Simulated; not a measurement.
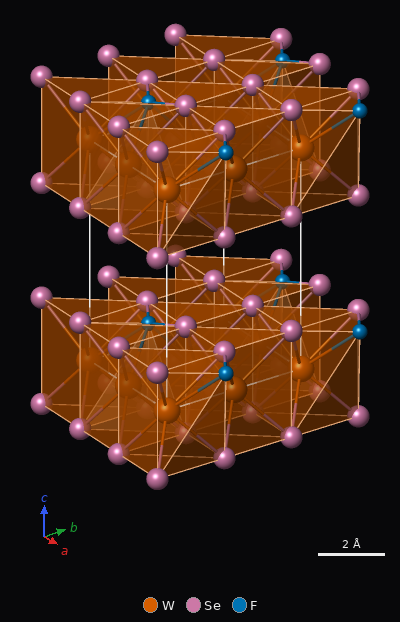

*The structure (polyhedral view of the cell of the calculation, seen slightly off an axis; polyhedra are completed across the faces of the cell).*

# W4Se8F (charge −1): single-point calculation

- system: W4Se8F (defect cell, 13 atoms in the cell, total charge −1)
- method: DFT PBE+D3(BJ), scalar-relativistic, plane waves, PAW, PAW set soft_1, no spin polarisation

The structure derives from a Materials Project entry. Figures and captions count atoms from 1; the log counts them from 0 in places.

Input file
```yaml
crystal:
  lattice:
    - [3.2789855179, -5.6793695143, 0.0]
    - [-6.5579710358, 0.0, 0.0]
    - [0.0, 0.0, -7.0056196758]
  atoms:
    - { symbol: W, position: [0.0, 0.5, 1.0] }
    - { symbol: W, position: [0.5, 0.5, 1.0] }
    - { symbol: W, position: [0.0, 1.0, 1.0] }
    - { symbol: W, position: [0.5, 1.0, 1.0] }
    - { symbol: Se, position: [0.1666666667, 0.3333333333, 0.7594471778] }
    - { symbol: Se, position: [0.6666666667, 0.3333333333, 0.7594471778] }
    - { symbol: Se, position: [0.1666666667, 0.8333333333, 0.7594471778] }
    - { symbol: Se, position: [0.6666666667, 0.8333333333, 0.7594471778] }
    - { symbol: Se, position: [0.1666666667, 0.3333333333, 0.2405528222] }
    - { symbol: Se, position: [0.6666666667, 0.3333333333, 0.2405528222] }
    - { symbol: Se, position: [0.1666666667, 0.8333333333, 0.2405528222] }
    - { symbol: Se, position: [0.6666666667, 0.8333333333, 0.2405528222] }
    - { symbol: F, position: [0.365020218, 0.2300404361, 0.2066100271] }
total_charge: -1
basis:
  ecutwfc: 420
kpoints:
  mp_grid: { grid: [6, 6, 4] }
hamiltonian:
  xc: pbe
  pseudopotentials: { kind: paw, paw: { folder: soft_1 } }
  dispersion: d3bj
scf:
  occupations: { method: gaussian, width: 0.05 }
output:
  forces: true
  stress: true
  eigenvalues: true
  write_density: true
  write_potential: true
  elf: true
  volumetric_format: npy
```

Run as:
```bash
dft run input.yaml --threads 4 --pin off --max-ram 8192MiB --backend cpu --events-out ev --progress --plain --runs-dir out
```

What the program printed
```
Engine: dft, x86_64-unknown-linux-gnu
Pseudopotentials: kind: paw
Pseudopotential: W, paw, valence charge 14, recommended cutoff 420 eV (normal), [file]
Pseudopotential: Se, paw, valence charge 16, recommended cutoff 420 eV (normal), [file]
Pseudopotential: F, paw, valence charge 7, recommended cutoff 420 eV (normal), [file]
Functional definition: PBE
  parameter kappa = 0.804
  parameter beta = 0.06672455060314922
  exchange = pbe_x(kappa = kappa, mu = beta*pi^2/3)
  correlation = pbe_c(beta = beta)
Crystal: 13 atoms, lattice volume = 260.925 Å³
Basis set: ecut = 420 eV, 5051 PW (Γ), exchange–correlation on 90×90×96 points (8 copies of the dense FFT grid, shifted against one another)
Bands: 116, of which v1, the nominal top of the filled ones, is band 96 counted from 1 (95 counted from 0)
Symmetry: 2 space group operations
Space group: Cm (ITA 8), of the structure as read, at distance tolerance 6.4e-5 Å
k-points: 47 of 144 (time reversal used)
Non-local potential: W, projectors of the file, l = 0: 3, l = 1: 2, l = 2: 2, l = 3: 1
Non-local potential: Se, projectors of the file, l = 0: 2, l = 1: 2, l = 2: 3, l = 3: 1
Non-local potential: F, projectors of the file, l = 0: 2, l = 1: 2, l = 2: 1
PAW form: soft (Blöchl's): semilocal exchange-correlation on the pseudo side does not see the compensation charge
PAW one-centre angular grid: W, 590 points (default); XC on 64 Gauss nodes
PAW one-centre angular grid: Se, 590 points (default); XC on 64 Gauss nodes
PAW one-centre angular grid: F, 110 points (default); XC on 64 Gauss nodes
Initial density: superposition of atomic densities (chi_scale 0.1, normalization cell, long waves kept (reshape's long-wave potential 0.39 eV rms))
Initial wavefunctions: pseudopotential atomic-orbital guess
Functional: x = pbe(κ = 0.804, μ = 0.2195149727645171), c = pbe(β = 0.06672455060314922)
SCF iter   1: F=—  HF=-86115.167822 eV  |F-HF|=—  |Δ(HF+E_count)|=         —  Δρ=1.84e-1  dr2=1.74e2  ethr=3.10e-3  ⟨swp⟩=6.0  Hψ=19451  notcnv=0  defer=51
preconditioner: auto → LDOS  [metal: Δε(μ)=0.005 eV  Ē_g=9.325 eV  σ=0.050 eV  W_gap=0.05  n_scr=70 (ndim 8)  ℏωp=20.6 eV  f_vac=0.111  D(μ)=8.37/eV (n_scr^D=70)  β→1.0]
SCF iter   2: F=—  HF=-86099.835124 eV  |F-HF|=—  |Δ(HF+E_count)|=    1.53e1  Δρ=1.16e-1  dr2=1.85e1  ethr=3.10e-3  ⟨swp⟩=4.0  Hψ=13580  notcnv=0  defer=520
preconditioner: auto → Resta (q_TF=auto, 2.592 Å⁻¹)  ε∞=5.9  [insulator: Δε(μ)=0.355 eV  Ē_g=9.211 eV  σ=0.050 eV  W_gap=1.00  n_scr=70 (ndim 8)  ℏωp=20.3 eV  f_vac=0.108  D(μ)=0.00/eV (n_scr^D=0)  ε∞_Penn≈5.9  β→0.5]
SCF iter   3: F=—  HF=-86095.951200 eV  |F-HF|=—  |Δ(HF+E_count)|=    3.88e0  Δρ=5.93e-2  dr2=4.68e0  ethr=3.10e-3  ⟨swp⟩=3.5  Hψ=10357  notcnv=0  defer=601
SCF iter   4: F=—  HF=-86095.105508 eV  |F-HF|=—  |Δ(HF+E_count)|=   8.46e-1  Δρ=1.59e-2  dr2=1.39e0  ethr=2.44e-3  ⟨swp⟩=3.2  Hψ=8924  notcnv=0  defer=599
SCF iter   5: F=—  HF=-86094.979793 eV  |F-HF|=—  |Δ(HF+E_count)|=   1.26e-1  Δρ=7.58e-3  dr2=3.57e-1  ethr=7.25e-4  ⟨swp⟩=3.2  Hψ=7180  notcnv=0  defer=604
SCF iter   6: F=—  HF=-86094.949310 eV  |F-HF|=—  |Δ(HF+E_count)|=   3.05e-2  Δρ=3.33e-3  dr2=7.51e-2  ethr=1.86e-4  ⟨swp⟩=2.8  Hψ=6007  notcnv=0  defer=604
SCF iter   7: F=—  HF=-86094.943423 eV  |F-HF|=—  |Δ(HF+E_count)|=   5.89e-3  Δρ=1.58e-3  dr2=1.16e-2  ethr=3.91e-5  ⟨swp⟩=2.0  Hψ=6234  notcnv=0  defer=604
SCF iter   8: F=—  HF=-86094.942972 eV  |F-HF|=—  |Δ(HF+E_count)|=   4.52e-4  Δρ=5.27e-4  dr2=9.85e-4  ethr=6.02e-6  ⟨swp⟩=2.0  Hψ=6748  notcnv=0  defer=604
SCF iter   9: F=—  HF=-86094.943636 eV  |F-HF|=—  |Δ(HF+E_count)|=   6.65e-4  Δρ=4.85e-4  dr2=1.53e-3  ethr=5.13e-7  ⟨swp⟩=3.4  Hψ=9070  notcnv=0  defer=604
SCF iter  10: F=—  HF=-86094.943505 eV  |F-HF|=—  |Δ(HF+E_count)|=   1.31e-4  Δρ=1.05e-4  dr2=6.80e-5  ethr=5.13e-7  ⟨swp⟩=2.0  Hψ=6305  notcnv=0  defer=604
SCF iter  11: F=—  HF=-86094.943539 eV  |F-HF|=—  |Δ(HF+E_count)|=   3.36e-5  Δρ=6.40e-5  dr2=1.78e-5  ethr=3.54e-8  ⟨swp⟩=2.0  Hψ=9496  notcnv=0  defer=604
SCF iter  12: F=—  HF=-86094.943546 eV  |F-HF|=—  |Δ(HF+E_count)|=   7.12e-6  Δρ=2.26e-5  dr2=2.25e-6  ethr=9.25e-9  ⟨swp⟩=2.0  Hψ=9162  notcnv=0  defer=604
SCF iter  13: F=—  HF=-86094.943549 eV  |F-HF|=—  |Δ(HF+E_count)|=   3.07e-6  Δρ=7.52e-6  dr2=2.76e-7  ethr=1.17e-9  ⟨swp⟩=2.1  Hψ=6732  notcnv=0  defer=604
SCF iter  14: F=-86094.943549 eV  HF=-86094.943549 eV  |F-HF|=8.35e-9  |Δ(HF+E_count)|=   2.26e-7  Δρ=3.62e-6  dr2=4.76e-8  ethr=5.21e-11  ⟨swp⟩=17.8  Hψ=44728  notcnv=0
SCF 1 converged in 14 iterations: F = -86094.943549 eV  dr2 = 4.76e-8
  greatest PAW one-centre occupation: 1.000 electrons in one spin orbital (limit 2), on the Se atom at site 8 (counted from 0), in its partial waves of l = 2
```

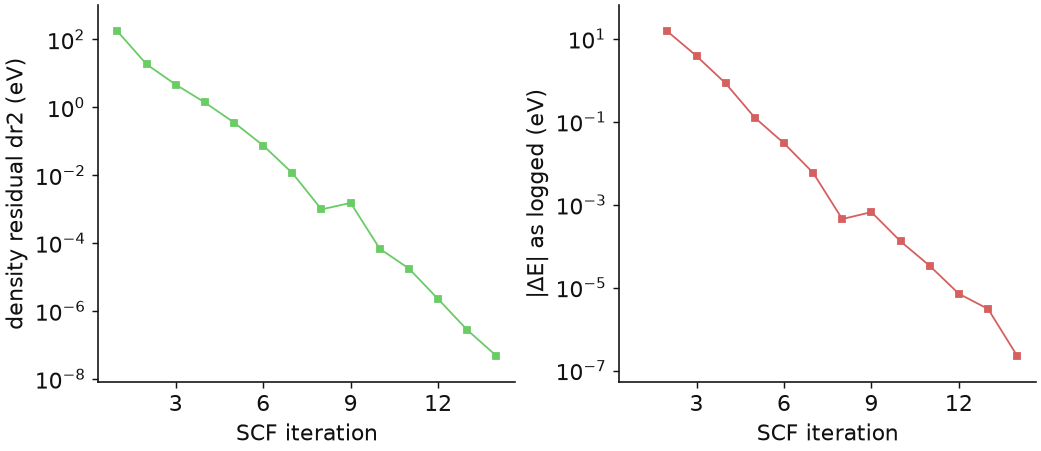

*Convergence of the self-consistent field: density residual dr2 and size of the energy change against the SCF iteration.*

The residual falls almost steadily, with no more than small rises.

```
SCF converged after 14 iterations
Free energy (F): -86094.943549 eV
Harris-Foulkes:  -86094.943549 eV  (|F-HF|=8.35e-9)
Internal energy: -86094.943549 eV  (E = F + TS)
E sigma→0 (E₀):  -86094.943549 eV
Fermi energy:    12.469368 eV
--- Per-component energies (eV) ---
  E_band       = -3575.881749
  E_kinetic    = 2822.780619
  E_local      = -28444.612698  (includes V_loc(G=0)·N_el)
  E_nonlocal   = -2844.951515
  E_hartree    = 14444.519763
  E_xc         = -1849.638983
  E_vxc        = -1775.414901  (∫ρ·V_xc dr)
  E_paw        = -51556.208344  (= ΣΔE_a)
  E_vpaw       = -2222.721005  (= ΣTr[D̂ρ^β])
  E_aug_tail   = -0.001756  (compensation charges beyond the density's cutoff)
  E_ewald      = -18661.455047
  E_disp       = -5.375588  (pairwise vdW)
  E_smearing   = -0.000000  (= −TS)
  E_closure    = -0.000000  (closes the sum)
  E_deformation_potential = -17.611418  (in the stress; not in F)
  Σ components = -86094.943549   (vs F -86094.943549, Δ=0.00e0)
--- Forces (eV/Å), atoms counted from 1 ---
  atom   1  W      0.06705687     0.03871530     0.14633280
  atom   2  W     -2.48073856    -1.43225508     2.59912731
  atom   3  W      0.05424362     1.13153015     0.72004940
  atom   4  W      1.00705567    -0.51878872     0.72004940
  atom   5  Se     0.07366417    -0.01117811    -0.02585683
  atom   6  Se     0.02715156     0.06938410    -0.02585683
  atom   7  Se    -0.10729465    -0.06194660     0.06357311
  atom   8  Se     0.07780936     0.04492326    -0.05754055
  atom   9  Se    -7.21165525     6.37108365    -0.80574192
  atom  10  Se     1.91169267    -9.43101847    -0.80574192
  atom  11  Se     2.48707768     1.43591497     0.05801629
  atom  12  Se     0.20034161     0.11566728     0.02171135
  atom  13  F      3.89362997     2.24798831    -2.60818741
  max |Σ_I F_I| component: 6.58e-5 eV/Å
--- Stress (GPa, compression-positive) ---
       13.333998      -5.255238      -0.685682
       -5.255238      19.402224      -0.395879
       -0.685683      -0.395879       3.104425
  P = ⅓ Tr σ = 11.9469 GPa (119.469 kbar)
--- Band table (eV; the first three rows and the last of 47) ---
  k-point 0: bands = ["-62.2343", "-62.2286", "-62.1435", "-61.8927", "-36.6161", "-36.6038", "-36.5428", "-36.5402", "-36.5179", "-36.5160", "-36.3496", "-36.3495", "-36.3440", "-36.3437", "-35.9696", "-35.9692", "-35.9665", "-35.9626", "-35.9436", "-35.9414", "-35.9348", "-35.9284", "-35.9254", "-35.9230", "-35.9212", "-35.9182", "-35.9174", "-35.9168", "-35.9157", "-35.9090", "-35.9053", "-35.9000", "-35.8992", "-35.8981", "-35.8974", "-35.8945", "-35.8895", "-35.8893", "-35.8882", "-35.8807", "-35.8798", "-35.8713", "-35.8709", "-35.8599", "-26.6721", "-26.5818", "-26.5358", "-26.5219", "-26.5002", "-26.4977", "-26.4297", "-26.3755", "-26.3573", "-26.2045", "-26.1438", "-26.0918", "-16.7364", "-4.0312", "-3.1415", "-1.9014", "-1.7646", "-1.2585", "-1.1165", "-1.0904", "-0.7845", "1.9418", "2.1190", "2.8407", "5.0995", "5.3641", "5.4437", "5.5872", "6.4743", "6.7012", "6.8853", "7.0342", "7.1587", "7.7773", "8.4969", "8.9325", "9.1642", "9.3776", "9.5760", "9.6656", "9.7868", "9.9643", "10.1205", "10.2977", "10.3698", "10.3937", "10.4075", "10.5309", "10.6433", "11.3403", "11.7827", "12.1316", "14.0645", "14.1181", "14.1403", "14.2004", "14.3353", "14.4862", "14.5877", "14.5945", "14.9541", "15.3953", "15.5347", "15.5368", "15.7161", "15.7165", "15.8174", "16.0226", "16.0585", "16.2997", "16.5739", "16.9374"]
  k-point 1: bands = ["-62.2343", "-62.2286", "-62.1435", "-61.8927", "-36.6161", "-36.6038", "-36.5428", "-36.5402", "-36.5179", "-36.5160", "-36.3496", "-36.3495", "-36.3440", "-36.3437", "-35.9696", "-35.9692", "-35.9665", "-35.9626", "-35.9436", "-35.9414", "-35.9348", "-35.9284", "-35.9254", "-35.9230", "-35.9212", "-35.9182", "-35.9174", "-35.9168", "-35.9157", "-35.9090", "-35.9053", "-35.9000", "-35.8992", "-35.8981", "-35.8974", "-35.8945", "-35.8895", "-35.8893", "-35.8882", "-35.8807", "-35.8798", "-35.8713", "-35.8709", "-35.8600", "-26.6721", "-26.5818", "-26.5358", "-26.5219", "-26.5002", "-26.4977", "-26.4297", "-26.3755", "-26.3573", "-26.2045", "-26.1438", "-26.0918", "-16.7364", "-4.0302", "-3.0934", "-1.9455", "-1.7966", "-1.2182", "-1.1223", "-1.1105", "-0.8366", "1.9696", "2.1269", "2.8400", "5.1560", "5.4605", "5.5665", "5.6814", "6.3451", "6.6003", "7.1165", "7.2318", "7.3591", "7.7403", "8.4774", "8.9160", "9.0719", "9.1004", "9.1207", "9.2176", "9.5080", "9.6637", "9.6746", "10.3791", "10.3801", "10.5665", "10.5852", "10.5948", "11.1788", "11.5077", "11.8630", "12.1557", "14.1357", "14.1951", "14.2373", "14.3513", "14.3614", "14.5248", "14.6214", "14.6906", "14.8998", "15.0746", "15.2070", "15.4585", "15.4984", "15.8889", "15.9206", "15.9532", "16.2979", "16.4666", "16.7549", "16.8596"]
  k-point 2: bands = ["-62.2343", "-62.2286", "-62.1435", "-61.8927", "-36.6161", "-36.6038", "-36.5428", "-36.5402", "-36.5179", "-36.5160", "-36.3496", "-36.3495", "-36.3440", "-36.3437", "-35.9696", "-35.9692", "-35.9665", "-35.9626", "-35.9436", "-35.9414", "-35.9348", "-35.9284", "-35.9254", "-35.9229", "-35.9212", "-35.9182", "-35.9174", "-35.9168", "-35.9157", "-35.9090", "-35.9053", "-35.9000", "-35.8992", "-35.8981", "-35.8974", "-35.8945", "-35.8895", "-35.8893", "-35.8882", "-35.8807", "-35.8798", "-35.8713", "-35.8709", "-35.8600", "-26.6721", "-26.5818", "-26.5359", "-26.5219", "-26.5002", "-26.4977", "-26.4297", "-26.3755", "-26.3573", "-26.2045", "-26.1438", "-26.0918", "-16.7364", "-4.0292", "-3.0384", "-2.0214", "-1.8022", "-1.1627", "-1.1307", "-1.1280", "-0.9037", "1.9943", "2.1351", "2.8393", "5.2174", "5.5143", "5.6287", "5.9481", "6.2471", "6.5370", "7.3792", "7.5049", "7.6072", "7.6606", "8.4563", "8.4588", "8.6496", "8.7421", "8.9212", "9.1247", "9.1995", "9.5331", "9.6822", "10.3731", "10.3902", "10.6095", "10.7166", "10.7204", "11.3853", "11.6113", "11.9539", "12.1810", "14.1450", "14.2092", "14.3076", "14.4751", "14.5744", "14.5817", "14.6432", "14.7320", "14.7745", "14.8059", "14.9984", "15.3920", "15.4032", "15.7909", "15.8223", "16.4033", "16.6218", "16.7800", "17.0873", "17.1158"]
  k-point 46: bands = ["-62.2314", "-62.2313", "-62.1435", "-61.8928", "-36.6144", "-36.6054", "-36.5420", "-36.5411", "-36.5172", "-36.5167", "-36.3496", "-36.3495", "-36.3439", "-36.3437", "-35.9691", "-35.9687", "-35.9673", "-35.9626", "-35.9436", "-35.9414", "-35.9348", "-35.9282", "-35.9252", "-35.9229", "-35.9195", "-35.9194", "-35.9179", "-35.9163", "-35.9162", "-35.9091", "-35.9053", "-35.9001", "-35.8989", "-35.8980", "-35.8978", "-35.8946", "-35.8894", "-35.8894", "-35.8882", "-35.8803", "-35.8803", "-35.8713", "-35.8710", "-35.8600", "-26.6257", "-26.5270", "-26.5178", "-26.5142", "-26.5099", "-26.4920", "-26.4890", "-26.3963", "-26.3585", "-26.2139", "-26.1761", "-26.0974", "-16.7347", "-4.2006", "-2.3149", "-2.1958", "-1.7226", "-1.5323", "-1.3984", "-0.9748", "-0.8465", "1.8914", "2.0641", "2.4091", "6.1013", "6.1190", "6.2440", "6.5197", "6.6109", "6.9915", "7.2133", "7.3175", "7.4638", "7.7757", "7.8811", "8.1772", "8.3526", "8.4723", "8.8247", "9.0409", "9.2392", "9.4776", "9.6879", "9.8107", "9.9754", "10.0457", "10.6786", "10.8230", "10.9585", "11.3300", "11.6351", "12.0151", "13.2675", "13.4946", "13.5534", "13.8694", "14.0475", "14.2059", "14.3321", "14.4545", "14.5219", "14.7798", "15.0391", "15.2792", "15.6597", "15.9560", "16.1395", "16.4324", "16.9493", "18.0184", "18.2397", "18.4165"]
```

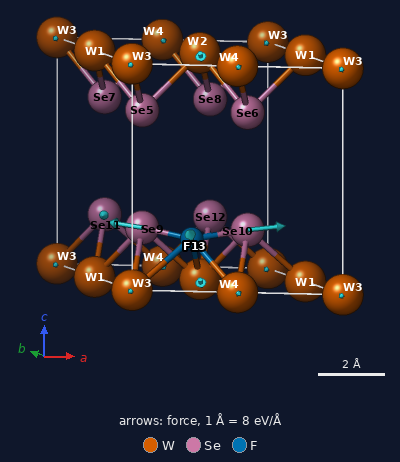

*Forces on the atoms as teal arrows (ball-and-stick view of the cell of the calculation, seen slightly off an axis; atoms are numbered from 1 in the order of the input); the smallest are left out.*

The largest act on Se9, Se10 (9.66 eV/Å); F13 (5.20 eV/Å); W2 (3.87 eV/Å). The geometry is not a stationary point of this energy.

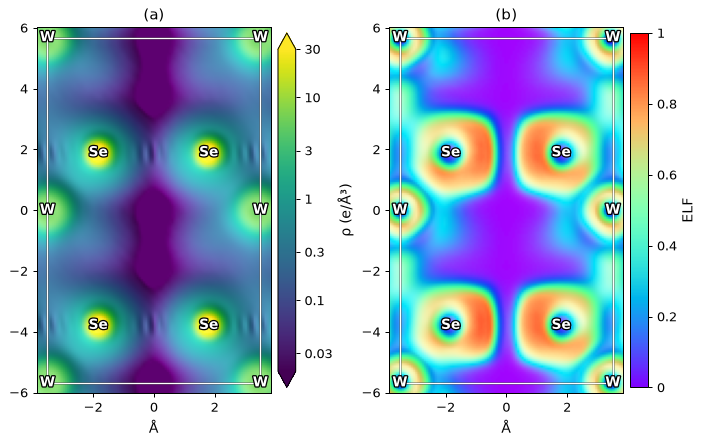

*(a) valence electron density; (b) ELF on the (110) plane of the calculation cell.*

The section cuts through W and Se sites. W–Se (2.53 Å): the density is about 0.57 e/Å³ at the midpoint; the ELF is about 0.50 at the midpoint. Away from the nuclei the density in this plane falls to 0.009 e/Å³ at its lowest. The strong features right at W lie inside the PAW spheres (semicore, d or f shells) and say nothing about bonding. The fields are those of the smooth PAW valence density.

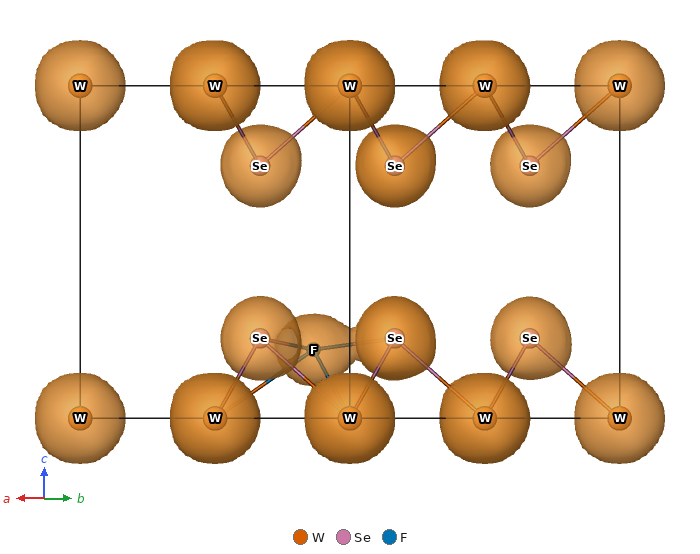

*Isosurface of the valence pseudo-density at 0.8 e/Å³ (orange), seen along [110]. Sticks mark near contacts. The outline is the calculation cell.*

At this value the density breaks into separate islands; it holds about 70 % of the electrons treated as valence (semicore included). It is pinched off along the W–F (2.11 Å) and W–Se (2.53 Å) contacts. On the grid the lowest density along these lines, outside the cores, is 1 e/Å³ (Se–F, 1.76 Å), 0.54 e/Å³ (W–F, 2.11 Å) and 0.54 e/Å³ (W–Se, 2.53 Å).

Results in brief

- outcome: converged
- electrons treated: 192
- free energy: −86094.9435 eV
- Fermi energy: 12.469 eV
- gap on the k-point mesh: 0.58 eV
- pressure: 11.95 GPa
- largest force (length of the vector): 9.656 eV/Å
- hardware: 4 threads of Intel Xeon (Sapphire Rapids), 32 GiB of memory available, shared host
- wall time: 54 s (CPU time 3.5 min)
- peak memory: 1.5 GiB

Remarks

Spin–orbit coupling is left out, which matters for W.
